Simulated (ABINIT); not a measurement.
# AlN (P6_3mc): the gap against temperature, part 3 of 5

Wanted: the electron-phonon correction to the gap of AlN (P6_3mc).

ABINIT 10.8.3; DFT LDA, scalar-relativistic, plane waves, PseudoDojo norm-conserving pseudopotentials.

So far, gap on the k-mesh (eV): step 2 (a first look) 4.26; step 5 (empty bands) 4.49. The relaxed cell has a = 3.082, c = 4.934 Å (conventional setting).

The database entry behind the starting cell differs from later determinations by our own check (inner coordinate u about 0.002 short), so it need not match the best structure at ambient conditions.

### Step 8. Interpolated phonon bands

anaddb transforms the dynamical matrices to force constants, with the dipole-dipole part treated apart, and back along the path; points of the mesh come back as solved, but for the sum rule and, in polar crystals, the LO-TO term at Γ; the rest is interpolation.

Input file anaddb.abi:

```
ddb_filepath "all_DDB"
output_file "anaddb.abo"
outdata_prefix "anaddb"
ifcflag 1
ngqpt 4 4 2
nqshft 1
q1shft 0.0 0.0 0.0
asr 1
chneut 1
dipdip 1
dipquad 0
quadquad 0
enunit 0
eivec 0
nph1l 93
qph1l 
    5.0d-06 0.0 0.0 1.0
    0.05 0.0 0.0 1.0
    0.1 0.0 0.0 1.0
    0.15 0.0 0.0 1.0
    0.2 0.0 0.0 1.0
    0.25 0.0 0.0 1.0
    0.3 0.0 0.0 1.0
    0.35 0.0 0.0 1.0
    0.4 0.0 0.0 1.0
    0.45 0.0 0.0 1.0
    0.5 0.0 0.0 1.0
    0.48333333 0.03333333 0.0 1.0
    0.46666667 0.06666667 0.0 1.0
    0.45 0.1 0.0 1.0
    0.43333333 0.13333333 0.0 1.0
    0.41666667 0.16666667 0.0 1.0
    0.4 0.2 0.0 1.0
    0.38333333 0.23333333 0.0 1.0
    0.36666667 0.26666667 0.0 1.0
    0.35 0.3 0.0 1.0
    0.33333333 0.33333333 0.0 1.0
    0.3 0.3 0.0 1.0
    0.26666667 0.26666667 0.0 1.0
    0.23333333 0.23333333 0.0 1.0
    0.2 0.2 0.0 1.0
    0.16666667 0.16666667 0.0 1.0
    0.13333333 0.13333333 0.0 1.0
    0.1 0.1 0.0 1.0
    0.06666667 0.06666667 0.0 1.0
    0.03333333 0.03333333 0.0 1.0
    0.0 0.0 5.0d-06 1.0
    0.0 0.0 0.05 1.0
    0.0 0.0 0.1 1.0
    0.0 0.0 0.15 1.0
    0.0 0.0 0.2 1.0
    0.0 0.0 0.25 1.0
    0.0 0.0 0.3 1.0
    0.0 0.0 0.35 1.0
    0.0 0.0 0.4 1.0
    0.0 0.0 0.45 1.0
    0.0 0.0 0.5 1.0
    0.05 0.0 0.5 1.0
    0.1 0.0 0.5 1.0
    0.15 0.0 0.5 1.0
    0.2 0.0 0.5 1.0
    0.25 0.0 0.5 1.0
    0.3 0.0 0.5 1.0
    0.35 0.0 0.5 1.0
    0.4 0.0 0.5 1.0
    0.45 0.0 0.5 1.0
    0.5 0.0 0.5 1.0
    0.48333333 0.03333333 0.5 1.0
    0.46666667 0.06666667 0.5 1.0
    0.45 0.1 0.5 1.0
    0.43333333 0.13333333 0.5 1.0
    0.41666667 0.16666667 0.5 1.0
    0.4 0.2 0.5 1.0
    0.38333333 0.23333333 0.5 1.0
    0.36666667 0.26666667 0.5 1.0
    0.35 0.3 0.5 1.0
    0.33333333 0.33333333 0.5 1.0
    0.3 0.3 0.5 1.0
    0.26666667 0.26666667 0.5 1.0
    0.23333333 0.23333333 0.5 1.0
    0.2 0.2 0.5 1.0
    0.16666667 0.16666667 0.5 1.0
    0.13333333 0.13333333 0.5 1.0
    0.1 0.1 0.5 1.0
    0.06666667 0.06666667 0.5 1.0
    0.03333333 0.03333333 0.5 1.0
    0.0 0.0 0.5 1.0
    0.5 0.0 0.5 1.0
    0.5 0.0 0.45 1.0
    0.5 0.0 0.4 1.0
    0.5 0.0 0.35 1.0
    0.5 0.0 0.3 1.0
    0.5 0.0 0.25 1.0
    0.5 0.0 0.2 1.0
    0.5 0.0 0.15 1.0
    0.5 0.0 0.1 1.0
    0.5 0.0 0.05 1.0
    0.5 0.0 0.0 1.0
    0.33333333 0.33333333 0.5 1.0
    0.33333333 0.33333333 0.45 1.0
    0.33333333 0.33333333 0.4 1.0
    0.33333333 0.33333333 0.35 1.0
    0.33333333 0.33333333 0.3 1.0
    0.33333333 0.33333333 0.25 1.0
    0.33333333 0.33333333 0.2 1.0
    0.33333333 0.33333333 0.15 1.0
    0.33333333 0.33333333 0.1 1.0
    0.33333333 0.33333333 0.05 1.0
    0.33333333 0.33333333 0.0 1.0
```

Input file mrgddb.in:

```
all_DDB
merged
8
dfpt_gammao_DS2_DDB
dfpt_qo_DS1_DDB
dfpt_qo_DS2_DDB
dfpt_qo_DS3_DDB
dfpt_qo_DS4_DDB
dfpt_qo_DS5_DDB
dfpt_qo_DS6_DDB
dfpt_qo_DS7_DDB
```

Command:

```console
$ mrgddb < mrgddb.in > mrgddb.log
$ OMP_NUM_THREADS=1 anaddb anaddb.abi > anaddb.log
```

anaddb.abo, the main output file:

```text
[banners, grids, parts of the stress and lines that vanish by symmetry left out]
-outvars_anaddb: echo values of input variables ----------------------

 Flags :
[...]
Dielectric Tensor and Effective Charges
[...]
Effective charge tensors after
[...]
Phonon wavevector (reduced coordinates) :  0.00001  0.00000  0.00000
 Phonon energies in Hartree :
[...]
Phonon frequencies in cm-1    :
- -1.597431E-01  3.926366E-03  1.599373E-01  2.415671E+02  2.415671E+02
-  5.544898E+02  6.247165E+02  6.722675E+02  6.722675E+02  6.829325E+02
-  7.358746E+02  9.202970E+02
[...]
Phonon wavevector (reduced coordinates) :  0.05000  0.00000  0.00000
 Phonon energies in Hartree :
[...]
Phonon frequencies in cm-1    :
-  3.685167E+01  3.818819E+01  6.852352E+01  2.453767E+02  2.526763E+02
-  5.517424E+02  6.248275E+02  6.720314E+02  6.746984E+02  6.832491E+02
-  7.354649E+02  9.179894E+02
[...]
Phonon wavevector (reduced coordinates) :  0.10000  0.00000  0.00000
 Phonon energies in Hartree :
[...]
Phonon frequencies in cm-1    :
-  7.412093E+01  7.505016E+01  1.356855E+02  2.558346E+02  2.819376E+02
-  5.440323E+02  6.252228E+02  6.716055E+02  6.806598E+02  6.839557E+02
-  7.345732E+02  9.112754E+02
[...]
Phonon wavevector (reduced coordinates) :  0.15000  0.00000  0.00000
 Phonon energies in Hartree :
[...]
Phonon frequencies in cm-1    :
-  1.093721E+02  1.112777E+02  2.005555E+02  2.705715E+02  3.210372E+02
-  5.326797E+02  6.260790E+02  6.714518E+02  6.846724E+02  6.867640E+02
-  7.341887E+02  9.006823E+02
[...]
Phonon wavevector (reduced coordinates) :  0.20000  0.00000  0.00000
 Phonon energies in Hartree :
[...]
Phonon frequencies in cm-1    :
-  1.401468E+02  1.481716E+02  2.619518E+02  2.869327E+02  3.625812E+02
-  5.195226E+02  6.276491E+02  6.717609E+02  6.852482E+02  6.893691E+02
-  7.352832E+02  8.867984E+02
[...]
Phonon wavevector (reduced coordinates) :  0.25000  0.00000  0.00000
 Phonon energies in Hartree :
[...]
Phonon frequencies in cm-1    :
-  1.666324E+02  1.843633E+02  3.028308E+02  3.188998E+02  4.006723E+02
-  5.074633E+02  6.301772E+02  6.723769E+02  6.857493E+02  6.873252E+02
-  7.370901E+02  8.699893E+02
  Phonon wavevector (reduced coordinates) :  0.30000  0.00000  0.00000
 Phonon energies in Hartree :
[...]
Phonon frequencies in cm-1    :
-  1.883678E+02  2.191329E+02  3.170121E+02  3.706743E+02  4.273225E+02
-  5.028607E+02  6.337518E+02  6.729213E+02  6.825028E+02  6.863235E+02
-  7.375004E+02  8.502839E+02
  Phonon wavevector (reduced coordinates) :  0.35000  0.00000  0.00000
 Phonon energies in Hartree :
[...]
Phonon frequencies in cm-1    :
[...]
-  7.356129E+02  8.275963E+02
  Phonon wavevector (reduced coordinates) :  0.40000  0.00000  0.00000
 Phonon energies in Hartree :
[...]
Phonon frequencies in cm-1    :
[...]
-  7.329689E+02  8.023533E+02
  Phonon wavevector (reduced coordinates) :  0.45000  0.00000  0.00000
 Phonon energies in Hartree :
[...]
Phonon frequencies in cm-1    :
[...]
-  7.340450E+02  7.767774E+02
  Phonon wavevector (reduced coordinates) :  0.50000  0.00000  0.00000
 Phonon energies in Hartree :
[...]
Phonon frequencies in cm-1    :
[...]
-  7.396935E+02  7.610712E+02
  Phonon wavevector (reduced coordinates) :  0.48333  0.03333  0.00000
 Phonon energies in Hartree :
[...]
Phonon frequencies in cm-1    :
[...]
-  7.393606E+02  7.608334E+02
  Phonon wavevector (reduced coordinates) :  0.46667  0.06667  0.00000
 Phonon energies in Hartree :
[...]
Phonon frequencies in cm-1    :
[...]
-  7.383687E+02  7.601464E+02
  Phonon wavevector (reduced coordinates) :  0.45000  0.10000  0.00000
 Phonon energies in Hartree :
[...]
Phonon frequencies in cm-1    :
[...]
-  7.367384E+02  7.590825E+02
[...]
Phonon frequencies in cm-1    :
[...]
-  7.649431E+02  8.853870E+02
[...]
Phonon wavevector (reduced coordinates) :  0.00000  0.00000  0.25000
 Phonon energies in Hartree :
[...]
Phonon frequencies in cm-1    :
-  9.726082E+01  9.726082E+01  1.839895E+02  2.254193E+02  2.254193E+02
-  4.882107E+02  6.732802E+02  6.732802E+02  6.808949E+02  6.808949E+02
-  7.772114E+02  8.800881E+02
  Phonon wavevector (reduced coordinates) :  0.00000  0.00000  0.30000
 Phonon energies in Hartree :
[...]
Phonon frequencies in cm-1    :
-  1.150350E+02  1.150350E+02  2.182484E+02  2.182484E+02  2.193449E+02
-  4.644976E+02  6.737553E+02  6.737553E+02  6.801039E+02  6.801039E+02
-  7.898913E+02  8.736768E+02
  Phonon wavevector (reduced coordinates) :  0.00000  0.00000  0.35000
 Phonon energies in Hartree :
[...]
Phonon frequencies in cm-1    :
-  1.319344E+02  1.319344E+02  2.097433E+02  2.097433E+02  2.539319E+02
-  4.387615E+02  6.743289E+02  6.743289E+02  6.792456E+02  6.792456E+02
-  8.025529E+02  8.661938E+02
  Phonon wavevector (reduced coordinates) :  0.00000  0.00000  0.40000
 Phonon energies in Hartree :
[...]
Phonon frequencies in cm-1    :
[...]
-  8.149005E+02  8.576891E+02
  Phonon wavevector (reduced coordinates) :  0.00000  0.00000  0.45000
 Phonon energies in Hartree :
[...]
Phonon frequencies in cm-1    :
[...]
-  8.267244E+02  8.482234E+02
  Phonon wavevector (reduced coordinates) :  0.00000  0.00000  0.50000
 Phonon energies in Hartree :
[...]
Phonon wavevector (reduced coordinates) :  0.33333  0.33333  0.05000
 Phonon energies in Hartree :
[...]
Phonon frequencies in cm-1    :
[...]
-  7.156600E+02  7.495839E+02
  Phonon wavevector (reduced coordinates) :  0.33333  0.33333  0.00000
 Phonon energies in Hartree :
[...]
Phonon frequencies in cm-1    :
-  3.616656E+02  3.616656E+02  3.654511E+02  4.576389E+02  4.707015E+02
-  4.707015E+02  6.583500E+02  6.583500E+02  7.102813E+02  7.102813E+02
-  7.153701E+02  7.497213E+02
-
```

Run time: 1.1 s. Hardware: 1 thread of Arm Neoverse V2, shared host.

This step gave:

- lowest frequency on the path: -0.1597 cm⁻¹

Anaddb, dipole-dipole term. Phonon branches along the path, in cm⁻¹:

| point | branch 1 | branch 2 | branch 3 | branch 4 | branch 9 | branch 10 | branch 11 | branch 12 |
| --- | --- | --- | --- | --- | --- | --- | --- | --- |
| Γ | 0 | 0 | 0 | 242 | 672 | 683 | 736 | 920 |
| M | 226 | 308 | 346 | 409 | 686 | 689 | 740 | 761 |
| K | 362 | 362 | 366 | 458 | 710 | 710 | 715 | 750 |
| Γ | 0 | 0 | 0 | 242 | 683 | 683 | 736 | 895 |
| A | 176 | 176 | 176 | 176 | 677 | 677 | 838 | 838 |
| L | 271 | 271 | 300 | 300 | 683 | 683 | 738 | 738 |
| H | 248 | 248 | 420 | 420 | 707 | 707 | 736 | 736 |
| A | 176 | 176 | 176 | 176 | 677 | 677 | 838 | 838 |
| jump to L | 271 | 271 | 300 | 300 | 683 | 683 | 738 | 738 |
| M | 226 | 308 | 346 | 409 | 686 | 689 | 740 | 761 |
| jump to H | 248 | 248 | 420 | 420 | 707 | 707 | 736 | 736 |
| K | 362 | 362 | 366 | 458 | 710 | 710 | 715 | 750 |

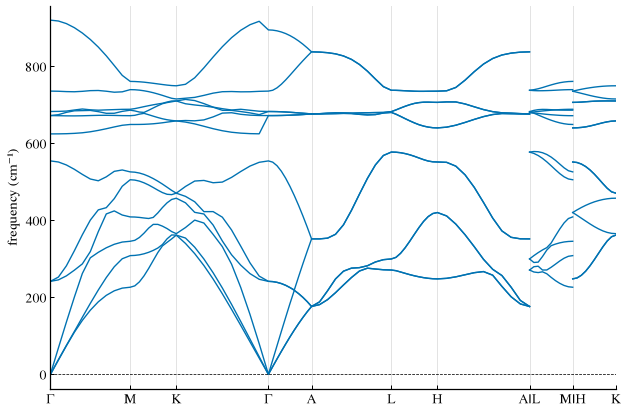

Phonon branches along the path.

All branches are real along the path.

### Step 9. Density of states

Sums over the zone need many more wavevectors than were solved, so the interpolation is sampled on a dense mesh.

Input file anaddb.abi:

```
ddb_filepath "all_DDB"
output_file "anaddb.abo"
outdata_prefix "anaddb"
ifcflag 1
ngqpt 4 4 2
nqshft 1
q1shft 0.0 0.0 0.0
asr 1
chneut 1
dipdip 1
dipquad 0
quadquad 0
prtdos 2
ng2qpt 17 17 9
dosdeltae 4.5563e-06
ntemper 11
temperinc 100.0
tempermin 0.0
```

Command:

```console
$ OMP_NUM_THREADS=1 anaddb anaddb.abi > anaddb.log
```

anaddb.abo, the main output file:

```text
[banners, grids, parts of the stress and lines that vanish by symmetry left out]
-outvars_anaddb: echo values of input variables ----------------------

 Flags :
     ifcflag         1
 Miscellaneous information :
         asr         1
 Interatomic Force Constants Inputs :
      dipdip         1
     dipquad         0
    quadquad         0
      ifcana         0
      ifcout         0
 Description of grid 1 :
        brav         1
       ngqpt         4         4         2
      nqshft         1
      q1shft
                     0.00000000E+00  0.00000000E+00  0.00000000E+00
 Phonon DOS information :
   dosdeltae  4.55630000E-06
    dossmear  4.55633525E-06
 Description of grid 2 (Fourier interp. or BZ sampling):
      ng2qpt        17        17         9
      ngrids         4
      q2shft         0.00000000E+00  0.00000000E+00  0.00000000E+00

================================================================================

 read the DDB information and perform some checks

  ==== Info on the Cryst% object ====
 Real(R)+Recip(G) space primitive vectors, cartesian coordinates (Bohr,Bohr^-1):
 R(1)=  5.8245384  0.0000000  0.0000000  G(1)=  0.1716874  0.0991238  0.0000000
 R(2)= -2.9122692  5.0441982  0.0000000  G(2)=  0.0000000  0.1982476  0.0000000
 R(3)=  0.0000000  0.0000000  9.3232140  G(3)=  0.0000000  0.0000000  0.1072591
 Unit cell volume ucvol=  2.7391720E+02 bohr^3
 Angles (23,13,12)=  9.00000000E+01  9.00000000E+01  1.20000000E+02 degrees
 Time-reversal symmetry is present
 Reduced atomic positions [iatom, xred, symbol]:
    1)    0.3333333  0.6666667 -0.0009772  Al
    2)    0.6666667  0.3333333  0.4990228  Al
    3)    0.3333333  0.6666667  0.3809772   N
    4)    0.6666667  0.3333333  0.8809772   N

 DDB file with 8 blocks has been read.

================================================================================

 Dielectric Tensor and Effective Charges

 anaddb : Zero the imaginary part of the Dynamical Matrix at Gamma,
   and impose the ASR on the effective charges

 The violation of the charge neutrality conditions
 by the effective charges is as follows :
    atom        electric field
 displacement     direction
       1               1       -0.000047        0.000000
       1               2        0.000000        0.000000
       1               3        0.000000        0.000000
       2               1       -0.000000        0.000000
       2               2       -0.000047        0.000000
       2               3        0.000000        0.000000
       3               1        0.000000        0.000000
       3               2        0.000000        0.000000
       3               3       -0.000203        0.000000

 Effective charge tensors after
 imposition of the charge neutrality (if requested by user),
 and eventual restriction to some part :
   atom    displacement
         1         1    2.508344E+00    0.000000E+00    0.000000E+00
         1         2    2.383333E-16    2.508344E+00    0.000000E+00
         1         3    0.000000E+00    0.000000E+00    2.670422E+00
         2         1    2.508344E+00    0.000000E+00    0.000000E+00
         2         2    2.383333E-16    2.508344E+00    0.000000E+00
         2         3    0.000000E+00    0.000000E+00    2.670422E+00
         3         1   -2.508344E+00    0.000000E+00    0.000000E+00
         3         2   -2.383333E-16   -2.508344E+00    0.000000E+00
         3         3    0.000000E+00    0.000000E+00   -2.670422E+00
         4         1   -2.508344E+00    0.000000E+00    0.000000E+00
         4         2   -2.383333E-16   -2.508344E+00    0.000000E+00
         4         3    0.000000E+00    0.000000E+00   -2.670422E+00
 Now, the imaginary part of the dynamical matrix is zeroed

================================================================================

 Calculation of the interatomic forces

       Homogeneous q point set in the B.Z.
 Grid q points  :       32
  1)   0.00000000E+00  0.00000000E+00  0.00000000E+00
  2)   2.50000000E-01  0.00000000E+00  0.00000000E+00
  3)   5.00000000E-01  0.00000000E+00  0.00000000E+00
  4)  -2.50000000E-01  0.00000000E+00  0.00000000E+00
  5)   0.00000000E+00  2.50000000E-01  0.00000000E+00
  6)   2.50000000E-01  2.50000000E-01  0.00000000E+00
  7)   5.00000000E-01  2.50000000E-01  0.00000000E+00
  8)  -2.50000000E-01  2.50000000E-01  0.00000000E+00
  9)   0.00000000E+00  5.00000000E-01  0.00000000E+00
 10)   2.50000000E-01  5.00000000E-01  0.00000000E+00
 11)   5.00000000E-01  5.00000000E-01  0.00000000E+00
 12)  -2.50000000E-01  5.00000000E-01  0.00000000E+00
 13)   0.00000000E+00 -2.50000000E-01  0.00000000E+00
 14)   2.50000000E-01 -2.50000000E-01  0.00000000E+00
[...]
26)   2.50000000E-01  5.00000000E-01  5.00000000E-01
 27)   5.00000000E-01  5.00000000E-01  5.00000000E-01
 28)  -2.50000000E-01  5.00000000E-01  5.00000000E-01
 29)   0.00000000E+00 -2.50000000E-01  5.00000000E-01
 30)   2.50000000E-01 -2.50000000E-01  5.00000000E-01
 31)   5.00000000E-01 -2.50000000E-01  5.00000000E-01
 32)  -2.50000000E-01 -2.50000000E-01  5.00000000E-01

 The interatomic forces have been obtained

================================================================================

 Calculation of phonon density of states

 Average speed of sound partial sums:     0.3392141551E-02 (at units)
-                                   =           7.4210 [km/s]

 Debye frequency from partial sums:     0.2035875373E-02 (Ha)
-                                 =     0.1339541646E+02 (THz)
-Debye temperature from partial sums:     0.6428785965E+03 (K)

 Average speed of sound partial sums:     0.3392141551E-02 (at units)
-                                   =           7.4210 [km/s]

 Debye frequency from partial sums:     0.2035875373E-02 (Ha)
-                                 =     0.1339541646E+02 (THz)
-Debye temperature from partial sums:     0.6428785965E+03 (K)

 Average speed of sound:     0.3249979048E-02 (at units)
-                      =           7.1100 [km/s]

 Debye frequency from DOS:     0.1950553126E-02 (Ha)
-                        =     0.1283402304E+02 (THz)
-Debye temperature from DOS:     0.6159359619E+03 (K)

-
```

Wall time 10 s (1 thread).

This step gave:

| Quantity | Value |
| --- | --- |
| share of modes beyond 3i cm⁻¹ on the dense interpolated mesh | 0 |
| zero-point energy per atom | 98.65 meV |
| heat capacity at 300 K | 14.96 J/(mol atoms K) |
| vibrational entropy at 300 K | 10.10 J/(mol atoms K) |

The phonon density of states has structure finer than the step of the table below, so its rows give means over 50 cm⁻¹, whole bins alone (the curve runs from 0 to 960 cm⁻¹). Peaks (cm⁻¹: height): 252.0: 0.0344, 504.0: 0.0192, 648.0: 0.0563, 684.0: 0.101, 738.0: 0.0388.

Tetrahedra. The phonon density of states by wavenumber; means over each step:

| wavenumber (cm⁻¹) | phonon density of states (1/cm⁻¹/cell) |
| --- | --- |
| 50 | 3.0e-4 |
| 100 | 0.00136 |
| 150 | 0.00348 |
| 200 | 0.00799 |
| 250 | 0.0220 |
| 300 | 0.0211 |
| 350 | 0.0178 |
| 400 | 0.0132 |
| 450 | 0.00742 |
| 500 | 0.0140 |
| 550 | 0.0112 |
| 600 | 2.6e-4 |
| 650 | 0.0327 |
| 700 | 0.0480 |
| 750 | 0.0218 |
| 800 | 0.00962 |
| 850 | 0.00569 |
| 900 | 0.00174 |

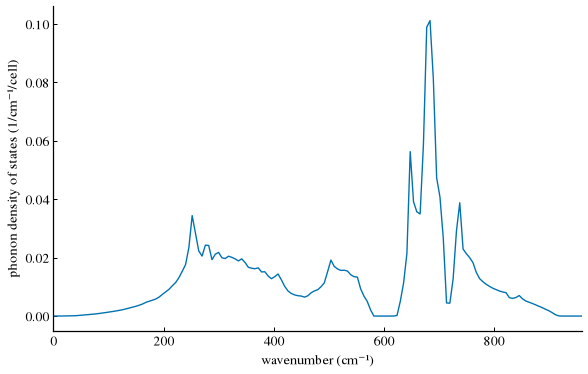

Phonon density of states, plotted against wavenumber.

Harmonic thermodynamic functions per atom, summed over the density of states scaled to three modes an atom; melting is ignored. Thermodynamic functions:

| T (K) | F_vib (meV/atom) | S (J/mol-atom/K) | C_V (J/mol-atom/K) |
| --- | --- | --- | --- |
| 0 | 98.65 | 0 | 0 |
| 50 | 98.64 | 0.114 | 0.402 |
| 100 | 98.38 | 1.057 | 2.895 |
| 200 | 95.34 | 5.119 | 9.612 |
| 300 | 87.47 | 10.1 | 14.96 |
| 400 | 74.48 | 14.9 | 18.29 |
| 500 | 56.75 | 19.22 | 20.29 |
| 600 | 34.81 | 23.04 | 21.54 |
| 700 | 9.15 | 26.42 | 22.37 |
| 800 | -19.83 | 29.45 | 22.93 |
| 900 | -51.79 | 32.17 | 23.33 |
| 1000 | -86.43 | 34.65 | 23.62 |

At 300 K the heat capacity has reached 60 % of the Dulong-Petit value.

(Part 3 of 5 ends here.)

[Host names and launcher messages were left out of these logs when they were recorded.]

[Logs are printed without paths, hosts, clocks, repeated set-up lines and the standing remarks that a program may print on its own settings, such as how far it seeks lower states.]

[Hosts, paths, dates, database ids (printed as entryN), source tags and the programs' standing remarks are cut or masked in the printed files.]
